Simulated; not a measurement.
**Phonons of NaH (Fm-3m) against volume**

Does NaH (Fm-3m) expand much on heating, by its phonons?

Method: DFT PBEsol, scalar-relativistic, plane waves, PAW; PAW set soft_1.

## Step 1: The starting structure

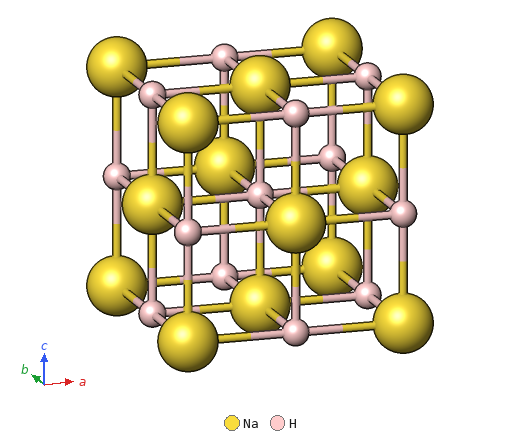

The starting structure, seen from a free direction (sodium yellow, hydrogen pink). This picture shows the conventional cell, with its axes. Some periodic images of atoms are drawn too.

## Step 2: Response at finite wavevector

The cell comes from relaxations at this level that are not shown. Stability and thermal properties need the whole zone. Linear response on a 4×4×4 q mesh gives force constants as far as a supercell of that size would, and the tensors from the zone-centre run are typed in so that the long-range dipole term is interpolated apart.

File input.yaml:

```yaml
crystal:
  lattice:
    - [0.0, 2.3956655036, 2.3956655036]
    - [2.3956655036, 0.0, 2.3956655036]
    - [2.3956655036, 2.3956655036, 0.0]
  atoms:
    - { symbol: Na, position: [0.0, 0.0, 0.0] }
    - { symbol: H, position: [0.5, 0.5, 0.5] }
kpoints:
  mp_grid: { grid: [8, 8, 8] }
hamiltonian:
  xc: pbesol
  pseudopotentials: { kind: paw, paw: { folder: soft_1 }, xc_functional: pbe }
scf:
  occupations: { method: fixed }
output:
  eigenvalues: true
phonons:
  method: dfpt
  qmesh: [4, 4, 4]
  temperatures: { t_max: 1000, t_step: 50 }
  qpath:
    path:
      - [[0.0, 0.0, 0.0], [0.5, 0.0, 0.5], [0.625, 0.25, 0.625]]
      - [[0.375, 0.375, 0.75], [0.0, 0.0, 0.0], [0.5, 0.5, 0.5], [0.5, 0.25, 0.75], [0.5, 0.0, 0.5]]
    npoints: 10
  non_analytic_term:
    high_frequency_dielectric_tensor: [[3.2486, 0.0, 0.0], [0.0, 3.2486, 0.0], [0.0, 0.0, 3.2486]]
    born_effective_charges:
      - { species: Na, tensor: [[0.9593, 0.0, 0.0], [0.0, 0.9593, 0.0], [0.0, 0.0, 0.9593]] }
      - { species: H, tensor: [[-0.9593, 0.0, 0.0], [0.0, -0.9593, 0.0], [0.0, 0.0, -0.9593]] }
    source: "zone-centre run at this cell"
```

Run with:

```sh
$ dft run input.yaml --threads 4 --pin off --max-ram 10240MiB --backend cpu --events-out ev --progress --plain --runs-dir out
```

Numbers of over 12 decimals in the logs are rounded to 6 here.

The program printed:

```text
Engine: dft, aarch64-unknown-linux-gnu
Pseudopotentials: kind: paw
Pseudopotential: Na, paw, valence charge 9, recommended cutoff 420 eV (normal), soft_1/Na.paw
Pseudopotential: H, paw, valence charge 1, recommended cutoff 420 eV (normal), soft_1/H.paw
Functional definition: PBEsol
  exchange = pbesol_x
  correlation = pbesol_c
Crystal: 2 atoms, lattice volume = 27.498 Å³
Basis set: ecut = 420 eV, 537 PW (Γ), exchange–correlation on 48×48×48 points (8 copies of the dense FFT grid, shifted against one another)
Bands: 9, of which v1, the nominal top of the filled ones, is band 5 counted from 1 (4 counted from 0)
Symmetry: 48 space group operations
k-points: 29 of 512
Non-local potential: Na, projectors of the file, l = 0: 3, l = 1: 2, l = 2: 1
Non-local potential: H, projectors of the file, l = 0: 2, l = 1: 1
PAW form: soft (Blöchl's): semilocal exchange-correlation on the pseudo side does not see the compensation charge
PAW frozen core: Na, regenerated for the run's functional, and the local potential with it (the file was generated under x = pbe(κ = 0.804, μ = 0.219515), c = pbe(β = 0.066725))
PAW one-centre angular grid: Na, 110 points (default); XC on 64 Gauss nodes
PAW one-centre angular grid: H, 110 points (default); XC on 64 Gauss nodes
Initial density: superposition of atomic densities (chi_scale 0.1, normalization cell, long waves kept (reshape's long-wave potential 0.00 eV rms))
Initial wavefunctions: pseudopotential atomic-orbital guess
Functional: x = pbesol(κ = 0.804, μ = 0.123457), c = pbesol(β = 0.046)
SCF iter   1: F=—  HF=-1492.163417 eV  |F-HF|=—  |Δ(HF+E_count)|=         —  Δρ=4.85e-2  dr2=7.50e-1  ethr=3.10e-3  ⟨swp⟩=4.3  Hψ=1488  notcnv=0  defer=43
preconditioner: auto → none  [insulator: Δε(μ)=4.503 eV  Ē_g=11.751 eV  n_scr=8 (ndim 8)  ℏωp=10.0 eV  f_vac=0.000  ε∞_Penn≈1.7]
SCF iter   2: F=—  HF=-1491.918717 eV  |F-HF|=—  |Δ(HF+E_count)|=   2.45e-1  Δρ=1.10e-2  dr2=4.62e-2  ethr=3.10e-3  ⟨swp⟩=2.0  Hψ=561  notcnv=0  defer=48
SCF iter   3: F=—  HF=-1491.910466 eV  |F-HF|=—  |Δ(HF+E_count)|=   8.25e-3  Δρ=2.62e-3  dr2=9.12e-4  ethr=4.62e-4  ⟨swp⟩=2.0  Hψ=348  notcnv=0  defer=56
SCF iter   4: F=—  HF=-1491.911308 eV  |F-HF|=—  |Δ(HF+E_count)|=   8.42e-4  Δρ=6.36e-4  dr2=4.98e-5  ethr=9.12e-6  ⟨swp⟩=2.0  Hψ=350  notcnv=0  defer=56
SCF iter   5: F=—  HF=-1491.911360 eV  |F-HF|=—  |Δ(HF+E_count)|=   5.22e-5  Δρ=2.08e-5  dr2=7.67e-8  ethr=4.98e-7  ⟨swp⟩=3.0  Hψ=457  notcnv=0  defer=56
SCF iter   6: F=—  HF=-1491.911361 eV  |F-HF|=—  |Δ(HF+E_count)|=   1.04e-6  Δρ=3.64e-6  dr2=1.06e-9  ethr=7.67e-10  ⟨swp⟩=3.0  Hψ=406  notcnv=0  defer=9
SCF iter   7: F=—  HF=-1491.911361 eV  |F-HF|=—  |Δ(HF+E_count)|=  1.34e-11  Δρ=3.85e-7  dr2=1.36e-11  ethr=1.06e-11  ⟨swp⟩=2.1  Hψ=374  notcnv=0  defer=9
SCF iter   8: F=-1491.911361 eV  HF=-1491.911361 eV  |F-HF|=0.00e0  |Δ(HF+E_count)|=  2.80e-11  Δρ=3.18e-8  dr2=1.18e-13  ethr=1.00e-12  ⟨swp⟩=7.7  Hψ=1326  notcnv=0
SCF 1 converged in 8 iterations: F = -1491.911361 eV  dr2 = 1.18e-13
  greatest PAW one-centre occupation: 0.999 electrons in one spin orbital (limit 2), on the Na atom at site 0 (counted from 0), in its partial waves of l = 0
NSCF: frozen V_eff on 29 k-points
NSCF: frozen V_eff on 59 k-points
DFPT response loops at q = (0, 0, 0) (fractional): preconditioner auto → none (the input reference at scf.mixing.eps_inf says where Resta's filter doesn't serve); β = 0.50; Broyden in place of MSR1
NSCF: frozen V_eff on 576 k-points
DFPT response loops at q = (0, 0, 0.25) (fractional): mixed as the last ones told, above
NSCF: frozen V_eff on 300 k-points
DFPT response loops at q = (0, 0, -0.5) (fractional): mixed as the last ones told, above
NSCF: frozen V_eff on 328 k-points
DFPT response loops at q = (0, 0.25, 0.25) (fractional): mixed as the last ones told, above
NSCF: frozen V_eff on 1024 k-points
DFPT response loops at q = (0, 0.25, -0.5) (fractional): mixed as the last ones told, above
NSCF: frozen V_eff on 576 k-points
DFPT response loops at q = (0, 0.25, -0.25) (fractional): mixed as the last ones told, above
NSCF: frozen V_eff on 190 k-points
DFPT response loops at q = (0, -0.5, -0.5) (fractional): mixed as the last ones told, above
NSCF: frozen V_eff on 328 k-points
DFPT response loops at q = (0.25, -0.5, -0.25) (fractional): mixed as the last ones told, above
SCF converged after 8 iterations
Free energy (F): -1491.911361 eV
Harris-Foulkes:  -1491.911361 eV  (|F-HF|=0.00e0)
Internal energy: -1491.911361 eV  (E = F + TS)
E sigma→0 (E₀):  -1491.911361 eV
Fermi energy:    0.891971 eV
--- Per-component energies (eV) ---
  E_band       = -225.307710
  E_kinetic    = 126.225058
  E_local      = -1473.867215  (includes V_loc(G=0)·N_el)
  E_nonlocal   = 279.363047
  E_hartree    = 499.840573
  E_xc         = -45.158012
  E_vxc        = -58.501392  (∫ρ·V_xc dr)
  E_paw        = -283.948993  (= ΣΔE_a)
  E_vpaw       = -98.207590  (= ΣTr[D̂ρ^β])
  E_aug_tail   = -0.000752  (compensation charges beyond the density's cutoff)
  E_ewald      = -594.419761
  E_core_change = 0.054694  (= ΣΔE_core)
  E_smearing   = -0.000000  (= −TS)
  E_closure    = -0.000000  (closes the sum)
  Σ components = -1491.911361   (vs F -1491.911361, Δ=0.00e0)
--- Band table (eV; the first three rows and the last of 29) ---
  k-point 0: bands = ["-49.0302", "-21.0720", "-21.0720", "-21.0720", "-2.8938", "11.5393", "16.4505", "16.4505", "16.4505"]
  k-point 1: bands = ["-49.0291", "-21.0877", "-21.0739", "-21.0739", "-2.6177", "10.5876", "13.8461", "15.6876", "15.6876"]
  k-point 2: bands = ["-49.0263", "-21.1251", "-21.0783", "-21.0783", "-1.8315", "8.1222", "12.4251", "14.8971", "14.8971"]
  k-point 28: bands = ["-49.0199", "-21.1366", "-21.1366", "-21.1098", "0.8920", "6.7602", "6.7602", "9.2755", "17.4599"]
--- Phonons (Γ-DFPT): 2 representative perturbations + reference (Σ response iterations 7) ---
  ASR residual: 3.695e-5 → 0.000e0 eV/Å²; symmetrization residual: 8.970e-8 eV/Å²
  ASR residual per site (eV/Å²): 3.70e-5 6.90e-6
  Γ frequencies (cm⁻¹): 0.00 0.00 0.00 519.63 519.63 519.63
--- Phonons (arbitrary-q DFPT): 8 irreducible q on the 4×4×4 mesh ---
  q = [0.0000, 0.0000, 0.0000] (star 1, of the zone-centre solve; hermiticity 1.87e-7, symmetrization 3.17e-12): -0.00 -0.00 0.00 519.63 519.63 519.63
  q = [0.0000, 0.0000, 0.2500] (star 8, 2 solved perturbations on 288 of 512 k-point pairs; hermiticity 1.85e-8, symmetrization 1.48e-12): 92.72 92.72 166.44 554.98 554.98 885.49
  q = [0.0000, 0.0000, -0.5000] (star 4, 2 solved perturbations on 150 of 512 k-point pairs; hermiticity 2.29e-10, symmetrization 1.15e-10): 124.52 124.52 239.43 585.63 585.63 875.59
  q = [0.0000, 0.2500, 0.2500] (star 6, 4 solved perturbations in 528 linear systems a pass and spin channel, the states on 164 of 512 k-point pairs; hermiticity 3.20e-8, symmetrization 1.88e-13): 107.55 107.55 164.27 610.84 610.84 864.42
  q = [0.0000, 0.2500, -0.5000] (star 24, 4 solved perturbations in 1600 linear systems a pass and spin channel, the states on 512 of 512 k-point pairs; hermiticity 6.17e-8, symmetrization 1.43e-8): 131.60 153.93 204.89 634.67 687.37 833.99
  q = [0.0000, 0.2500, -0.2500] (star 12, 4 solved perturbations in 904 linear systems a pass and spin channel, the states on 288 of 512 k-point pairs; hermiticity 8.32e-8, symmetrization 2.15e-12): 123.05 152.91 196.77 580.32 688.22 843.07
  q = [0.0000, -0.5000, -0.5000] (star 3, 4 solved perturbations in 308 linear systems a pass and spin channel, the states on 95 of 512 k-point pairs; hermiticity 4.08e-8, symmetrization 5.13e-9): 139.63 139.63 205.03 679.59 679.59 837.54
  q = [0.2500, -0.5000, -0.2500] (star 6, 4 solved perturbations in 502 linear systems a pass and spin channel, the states on 164 of 512 k-point pairs; hermiticity 9.33e-8, symmetrization 1.97e-10): 154.16 179.82 179.82 684.66 761.53 761.53
  sum rule: each row above includes the acoustic sum rule's correction from the zone centre's row sums; it moved no ω² by more than (1.36 cm⁻¹)²
  mesh force constants: q→R imaginary residual 2.00e-18; ASR residual 3.695e-5 → 0.000e0 eV/Å²; symmetrization residual 1.776e-15 eV/Å²
  interpolated dispersion: 63 rows × 6 modes
  density of states and harmonic sums: on the 24×24×24 q-mesh, interpolated from the force constants of a 4×4×4 supercell (with the dipole–dipole term of supplied tensors)
  largest difference from the sums on the solved wave vectors: F 1.03e-2 eV, S 1.44e-5 and C_V 3.93e-6 eV/K
  zero-point energy: 0.159504 eV/cell   skipped modes (ω ≤ 0): 3   left out of the sums: 3.62e-5 of the cell's modes: C_V's classical limit lies that fraction below 3 k_B per atom; for a crystal, a wire or a layer, F and S can be off by more, and a phonons.interpolated_qmesh denser along its periods is the remedy for the sampling
```

It took 22 s on 4 threads of Arm Neoverse V1, shared host; peak memory 0.52 GiB; 82 s of CPU time.

Numbers from this step:

| Property | Result |
| --- | --- |
| gap on the k-mesh | 3.607 eV |
| volume per atom | 13.75 Å³ |
| sum-rule residual before enforcement | 3.70e-5 eV/Å² |
| lowest frequency on the path | 0 cm⁻¹ |
| point group | m-3m |
| highest frequency on the path or at a solved wavevector | 891.6 cm⁻¹ |
| mean frequency | 428.8 cm⁻¹ |
| Debye temperature (second moment) | 960 K |
| logarithmic mean frequency | 319.6 cm⁻¹ |
| highest optical mode at the zone centre (no LO-TO term) | 519.6 cm⁻¹ |
| lowest optical zone-centre mode | 519.6 cm⁻¹ |
| lowest mode on the q mesh (acoustic modes at Γ apart) | 92.72 cm⁻¹ |
| zero-point energy per atom | 79.75 meV |
| heat capacity at 300 K | 17.18 J/(mol atoms K) |
| vibrational entropy at 300 K | 19.24 J/(mol atoms K) |
| edges of the widest gap between branches, on path and mesh | 239.4, 519.6 cm⁻¹ |

Frequencies (cm⁻¹) solved at each irreducible wavevector; negative means imaginary. Frequencies by wavevector, by row:

```tsv
q in reciprocal lattice units	star	mode 1	mode 2	mode 3	mode 4	mode 5	mode 6
0 0 0	1	0	0	0	519.6	519.6	519.6
0 0 0.25	8	92.7	92.7	166.4	555	555	885.5
0 0 -0.5	4	124.5	124.5	239.4	585.6	585.6	875.6
0 0.25 0.25	6	107.5	107.5	164.3	610.8	610.8	864.4
0 0.25 -0.5	24	131.6	153.9	204.9	634.7	687.4	834
0 0.25 -0.25	12	123	152.9	196.8	580.3	688.2	843.1
0 -0.5 -0.5	3	139.6	139.6	205	679.6	679.6	837.5
0.25 -0.5 -0.25	6	154.2	179.8	179.8	684.7	761.5	761.5
```

Symmetry leaves 8 wavevectors to solve. The lowest mode among them, the acoustic zeros apart, lies at q = (0, 0, 0.25) and is real, 92.7 cm⁻¹.

## Step 3: Relaxing at another volume, volume ratio 0.97

The volume is scaled by 0.97 and held; symmetry leaves nothing to relax, so this is a single point. The modes can then be followed against volume.

input.yaml, the sections that differ from step 2:

```yaml
crystal:
  lattice:
    - [0.0, 2.3714652076, 2.3714652076]
    - [2.3714652076, 0.0, 2.3714652076]
    - [2.3714652076, 2.3714652076, 0.0]
  atoms:
    - { symbol: Na, position: [0.0, 0.0, 0.0] }
    - { symbol: H, position: [0.5, 0.5, 0.5] }
output:
  forces: true
  stress: true
  eigenvalues: true
# kpoints, hamiltonian, scf: as in step 2
# phonons: removed
```

The program printed:

```text
[...]
Crystal: 2 atoms, lattice volume = 26.674 Å³
Basis set: ecut = 420 eV, 531 PW (Γ), exchange–correlation on 48×48×48 points (8 copies of the dense FFT grid, shifted against one another)
Bands: 9, of which v1, the nominal top of the filled ones, is band 5 counted from 1 (4 counted from 0)
Symmetry: 48 space group operations
[...]
k-points: 29 of 512
[...]
Free energy (F): -1491.909401 eV
[...]
Internal energy: -1491.909401 eV  (E = F + TS)
E sigma→0 (E₀):  -1491.909401 eV
Fermi energy:    1.051881 eV
[...]
--- Stress (GPa, compression-positive) ---
        0.779837      -0.000000       0.000000
        0.000000       0.779837       0.000000
        0.000000       0.000000       0.779837
  P = ⅓ Tr σ = 0.7798 GPa (7.798 kbar)
--- Band table (eV; the first three rows and the last of 29) ---
[...]
[key lines of the parts left out:]
SCF converged after 6 iterations
```

Elapsed: 0.35 s, on 4 threads; peak memory 0.24 GiB; 0.83 s of CPU time.

Numbers from this step:

| Quantity | Value |
| --- | --- |
| pressure | 0.7798 GPa |
| gap on the k-mesh | 3.655 eV |
| volume per atom | 13.34 Å³ |
| direct gap on mesh | 4.581 eV |

At this level the gap is 3.65 eV on the k-mesh of the self-consistent run, which can miss the band edges.

## Step 4: Phonons at the other volume, volume ratio 0.97

The phonons are repeated at this volume on the same k and q meshes.

input.yaml, the sections that differ from step 3:

```yaml
output:
  eigenvalues: true
phonons:
  method: dfpt
  dielectric: true
  rigid_motions: translations
  qmesh: [4, 4, 4]
  temperatures: { t_max: 1000, t_step: 50 }
  qpath:
    path:
      - [[0.0, 0.0, 0.0], [0.5, 0.0, 0.5], [0.625, 0.25, 0.625]]
      - [[0.375, 0.375, 0.75], [0.0, 0.0, 0.0], [0.5, 0.5, 0.5], [0.5, 0.25, 0.75], [0.5, 0.0, 0.5]]
    npoints: 10
# crystal, kpoints, hamiltonian, scf: as in step 3
```

The program printed:

```text
[...]
Crystal: 2 atoms, lattice volume = 26.674 Å³
Basis set: ecut = 420 eV, 531 PW (Γ), exchange–correlation on 48×48×48 points (8 copies of the dense FFT grid, shifted against one another)
Bands: 9, of which v1, the nominal top of the filled ones, is band 5 counted from 1 (4 counted from 0)
Symmetry: 48 space group operations
k-points: 59 of 512 (irreducible under 8 space group operations, time reversal used)
[...]
SCF iter   1: F=—  HF=-1492.166542 eV  |F-HF|=—  |Δ(HF+E_count)|=         —  Δρ=4.99e-2  dr2=7.58e-1  ethr=3.10e-3  ⟨swp⟩=4.2  Hψ=3033  notcnv=0  defer=94
[...]
SCF iter   7: F=-1491.909401 eV  HF=-1491.909401 eV  |F-HF|=2.73e-12  |Δ(HF+E_count)|=  6.73e-10  Δρ=2.46e-7  dr2=4.82e-12  ethr=1.00e-12  ⟨swp⟩=8.7  Hψ=2967  notcnv=0
SCF 1 converged in 7 iterations: F = -1491.909401 eV  dr2 = 4.82e-12
[...]
DFPT response loops at Γ: preconditioner auto → none (the input reference at scf.mixing.eps_inf says where Resta's filter doesn't serve); β = 0.50; Broyden in place of MSR1
── the response to a field inside a basis, on 8×8×8 k-points: an SCF that follows is theirs, and a resumed run solves both again ──
Bands: 6, of which v1, the nominal top of the filled ones, is band 5 counted from 1 (4 counted from 0)
k-points: 60 of 512 (irreducible under 12 space group operations)
[...]
Eigensolver: Dense (60 Hₖ)
SCF iter   1: F=—  HF=-1491.909352 eV  |F-HF|=—  |Δ(HF+E_count)|=         —  Δρ=1.77e-4  dr2=1.17e-6  ethr=1.00e-1
[...]
SCF iter   3: F=-1491.909354 eV  HF=-1491.909354 eV  |F-HF|=1.73e-9  |Δ(HF+E_count)|=   6.63e-7  Δρ=6.80e-6  dr2=3.45e-9  ethr=2.90e-9
SCF 1 converged in 3 iterations: F = -1491.909354 eV  dr2 = 3.45e-9
[...]
NSCF: frozen V_eff on 29 k-points
[...]
SCF converged after 7 iterations
Free energy (F): -1491.909401 eV
[...]
Internal energy: -1491.909401 eV  (E = F + TS)
E sigma→0 (E₀):  -1491.909401 eV
Fermi energy:    1.051912 eV
[...]
--- Band table (eV; the first three rows and the last of 59) ---
[...]
--- Phonons (Γ-DFPT): 2 representative perturbations + reference, on 59 of 512 k-points (Σ response iterations 7) ---
  k mesh reduced under 8 symmetry operations, with k and −k counted as one. Each operation leaves every solved perturbation unchanged. A smaller set is not considered because the run solves the response to a homogeneous field
  ASR residual: 2.941e-4 → 0.000e0 eV/Å²; symmetrization residual: 7.222e-8 eV/Å²
  ASR residual per site (eV/Å²): 2.94e-4 8.72e-5
  Γ frequencies (cm⁻¹): 0.00 0.00 0.00 549.81 549.81 549.81
  ε∞ (high-frequency dielectric tensor):
        3.252517     0.000000     0.000000
        0.000000     3.252517    -0.000000
        0.000000    -0.000000     3.252517
  ε⁰ (static dielectric tensor: ions relaxed, cell fixed):
        8.958307     0.000000    -0.000000
        0.000000     8.958307     0.000000
       -0.000000     0.000000     8.958307
  ε⁰ − ε∞ (ionic part):
        5.705790    -0.000000    -0.000000
       -0.000000     5.705790     0.000000
       -0.000000     0.000000     5.705790
  softest optical mode at Γ: 549.81 cm⁻¹; the repairs (sum rule, projections) moved no ω² at Γ by more than (4.86 cm⁻¹)²
  Born effective charges Z* (e; rows j = field, columns β = displacement):
    site 0:
         0.95018   -0.00000   -0.00000
         0.00000    0.95018    0.00000
        -0.00000    0.00000    0.95018
    site 1:
        -0.95018    0.00000    0.00000
        -0.00000   -0.95018   -0.00000
         0.00000   -0.00000   -0.95018
  Z* charge neutrality: 3.493e-5 e pre-enforcement
  solved inside a basis spanned on kpoints, on 8×8×8 k-points, its susceptibility summed on 12×12×12: ε∞ is read to err by 6.9e-3, Z* by 9.5e-3 e (field_mesh: kpoints solves on kpoints); Z* is corrected for what the basis lacks
  optical modes at Γ without the LO–TO term, one row a degenerate level:
      ω (cm⁻¹)  modes    IR ((D/Å)²/amu)
        549.81      3            64.7106
  optical modes at Γ + LO–TO along q̂ = [1.0000, 0.0000, 0.0000]:
      ω (cm⁻¹)  modes    IR ((D/Å)²/amu)
        549.81      2            43.1404
        912.46      1            21.5702
  optical modes at Γ + LO–TO along q̂ = [0.0000, 1.0000, 0.0000]:
      ω (cm⁻¹)  modes    IR ((D/Å)²/amu)
        549.81      2            43.1404
        912.46      1            21.5702
  optical modes at Γ + LO–TO along q̂ = [0.0000, 0.0000, 1.0000]:
      ω (cm⁻¹)  modes    IR ((D/Å)²/amu)
        549.81      2            43.1404
        912.46      1            21.5702
--- Phonons (arbitrary-q DFPT): 8 irreducible q on the 4×4×4 mesh ---
[...]
interpolated dispersion: 63 rows × 6 modes
[...]
```

It took 25 s on 4 threads; peak memory 0.54 GiB; 94 s of CPU time.

This step gave:

| Quantity | Value |
| --- | --- |
| sum-rule residual before enforcement | 2.94e-4 eV/Å² |
| miss of the charge sum rule | 3.49e-5 e |
| estimated error of the dielectric tensor | 0.006904 |
| estimated error of the Born charges | 0.009481 e |
| highest frequency on the path or at a solved wavevector | 912.5 cm⁻¹ |
| mean frequency | 444 cm⁻¹ |
| Debye temperature (second moment) | 993 K |
| logarithmic mean frequency | 331.2 cm⁻¹ |
| highest optical mode at the zone centre (no LO-TO term) | 549.8 cm⁻¹ |
| lowest optical zone-centre mode | 549.8 cm⁻¹ |
| mean high-frequency dielectric constant | 3.252 |
| largest Born charge (third of the trace) | 0.9502 e |
| mean static dielectric constant | 8.958 |
| top of the zone-centre spectrum with the field | 912.5 cm⁻¹ |
| lowest mode on the q mesh (acoustic modes at Γ apart) | 96.88 cm⁻¹ |
| zero-point energy per atom | 82.56 meV |

Frequencies (cm⁻¹) solved at each irreducible wavevector; negative means imaginary. Frequencies by wavevector, by row:

```tsv
q in reciprocal lattice units	star	mode 1	mode 2	mode 3	mode 4	mode 5	mode 6
0 0 0	1	0	0	0	549.8	549.8	549.8
0 0 0.25	8	96.9	96.9	170.8	583.7	583.7	906.6
0 0 -0.5	4	130.5	130.5	245.7	613.1	613.1	896.9
0 0.25 0.25	6	109.5	109.5	172.8	638.4	638.4	885.2
0 0.25 -0.5	24	135.9	159.9	212.2	661.3	712	855.9
0 0.25 -0.25	12	129.3	157.4	203.6	607.8	713.3	864.6
0 -0.5 -0.5	3	143	143	213.6	705.5	705.5	859.4
0.25 -0.5 -0.25	6	159.8	186.3	186.3	709.4	785	785
```

The highest optical mode at the zone centre (no LO-TO term) is 549.8 cm⁻¹, +30.2 cm⁻¹ against the base run.

(Part 1 of 2 ends here.)

[Logs are printed without paths, hosts, clocks, repeated set-up lines and the standing remarks that a program may print on its own settings, such as how far it seeks lower states.]

[Hosts, paths, dates, database ids (printed as entryN), source tags and the programs' standing remarks are cut or masked in the printed files.]
